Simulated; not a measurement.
## Run report: Mo₄S₈O₃, geometry relaxation (part 6 of 6)

Mo₄S₈O₃ (slab, 15 atoms in the cell); DFT PBE+D3(BJ), scalar-relativistic, plane waves, PAW, no spin polarisation; cutoff 420 eV, 3×3×1 k-mesh, Gaussian smearing of 0.05 eV. The structure derives from an entry of the Crystallography Open Database. The input holds or restrains some coordinates. It belongs to a series of runs on one base structure; here: 1 O3 a cell, upright, over a bridge S-S site.

Geometry of the input (Å; fractional positions):
```
6.3059  0.0000  0.0000
-3.1529  5.4611  0.0000
0.0000  0.0000  23.3747
S  0.6667  0.3333  0.3422
S  0.6667  0.8333  0.3422
S  0.1667  0.3333  0.3422
S  0.1667  0.8333  0.3422
Mo 0.3333  0.1667  0.4093
Mo 0.3333  0.6667  0.4093
Mo 0.8333  0.1667  0.4093
Mo 0.8333  0.6667  0.4093
S  0.6667  0.3333  0.4764
S  0.6667  0.8333  0.4764
S  0.1667  0.3333  0.4764
S  0.1667  0.8333  0.4764
O  0.9167  0.0784  0.6457
O  0.9162  -0.0218  0.5942
O  0.9167  0.0833  0.5496
```

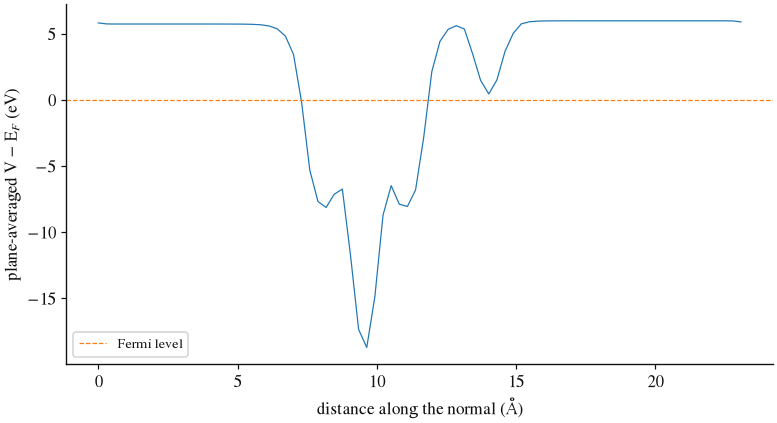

*Plane average of the electrostatic potential energy of an electron across the cell, from the Fermi level.*

The vacuum level lies 5.98 eV above the Fermi level on the upper side and 5.74 eV on the lower.

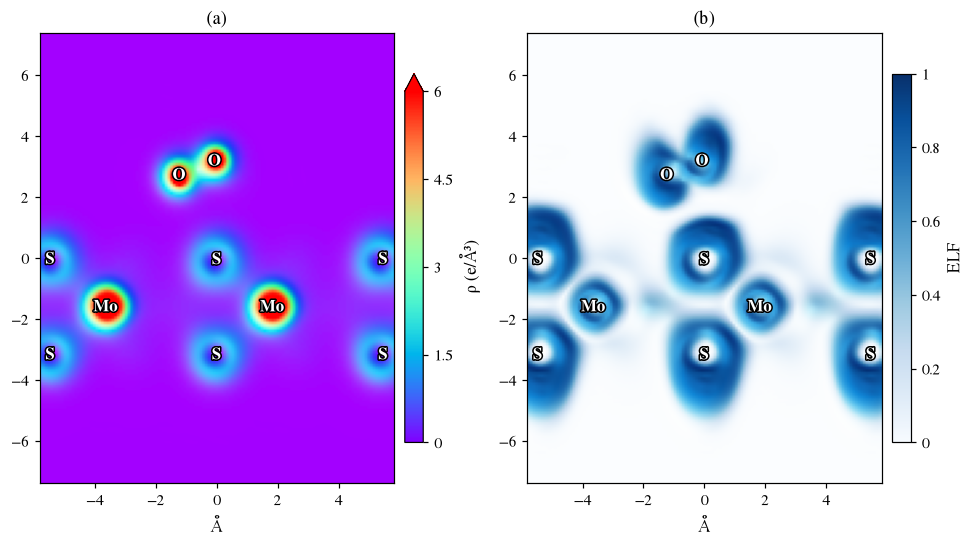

*(a) valence electron density; (b) electron localisation function on the (110) plane of the calculation cell, a cut from vacuum to vacuum.*

The section cuts through S, Mo and O sites. Mo–S (2.40 Å): ρ at the midpoint is about 0.61 e/Å³; the ELF is about 0.45 at the midpoint. The density dies away to nearly zero in the vacuum. The strong features right at Mo lie inside the PAW spheres (semicore, d or f shells) and say nothing about bonding. In a PAW calculation such maps are meaningful between the atoms, not at the nuclei.

### Key numbers

```csv
quantity,value
outcome,converged under the restraints of the input
electrons treated,122
free energy,−28748.9267 eV
"vacuum level above the Fermi level, top face",5.98 eV
"vacuum level above the Fermi level, bottom face",5.74 eV
Fermi energy,−1.209 eV
gap on the k-point mesh,0.36 eV
final volume,804.95 Å³
vacuum level above the Fermi level (upper face),5.98 eV
"largest force (length of the vector) at the end, held atoms and coordinates included",0.029 eV/Å
wall time,11 min (CPU time 39 min)
peak memory,1.7 GiB
```

### Remarks

The program warns: the exchange-correlation potential is rough where the density is thin.

Hardware: 4 threads of Intel Xeon Platinum 8488C (Sapphire Rapids). The host was shared, and the program was a development build.
